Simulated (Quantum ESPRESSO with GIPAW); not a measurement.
# Why Cl(1) and Cl(2) differ in the NMR of CNSCl₂F₅

CNSCl₂F₅, triclinic, space group P1̄ (No. 2). The magnetic shielding tensors come from a GIPAW calculation (PBEsol, Quantum ESPRESSO), after the atoms had been relaxed in the given cell. The method adds up four parts: the currents of the core electrons, of the valence electrons as smooth waves, and two corrections for what these waves miss close to the nucleus, one diamagnetic and one paramagnetic.

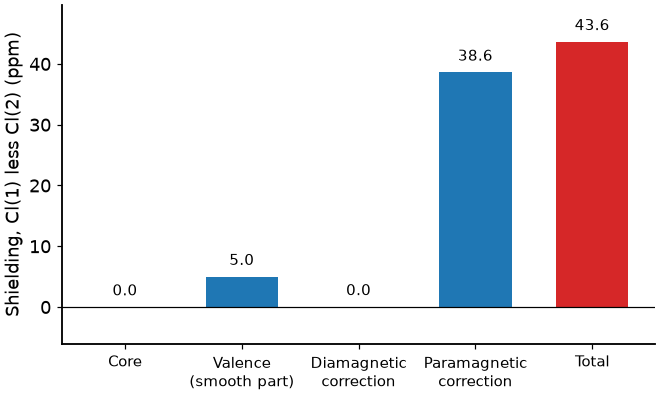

| site | neighbours | core | valence | diamagnetic corr. | paramagnetic corr. | shielding (ppm) |
| --- | --- | --- | --- | --- | --- | --- |
| Cl(2) | one C at 1.71 Å | 1049.9 | 21.5 | −8.2 | −728.5 | 334.6 |
| Cl(1) | one C at 1.71 Å | 1049.9 | 26.5 | −8.2 | −689.9 | 378.3 |

Cl(1) is shielded by 43.6 ppm more than Cl(2). Most of this, 38.6 ppm, comes from the paramagnetic correction. The core, though it shields strongly, is taken from the free atom and drops out of the difference. The paramagnetic part depends on how easily the field mixes filled with empty states around the atom, which is where neighbours and bonds tell. The structure is taken as given: this run doesn't tell whether it is the form that the compound takes at room conditions.

Measured cost of this study's runs, whether or not they are used above (PBEsol, CSNCl2F5, 20 atoms, k-mesh 3×2×2, cutoff 55 Ry), all on 4 MPI ranks of Arm Neoverse V1, shared host:

| program | run | wall time |
| --- | --- | --- |
| Quantum ESPRESSO's pw.x | SCF | 2.3 min |
| Quantum ESPRESSO's gipaw.x | NMR shieldings | 23 min |

Each time is that of one step. Some steps read the files of earlier runs, which need not all be listed here.

[This study's Quantum ESPRESSO runs used a patched development version (8.0dev).]
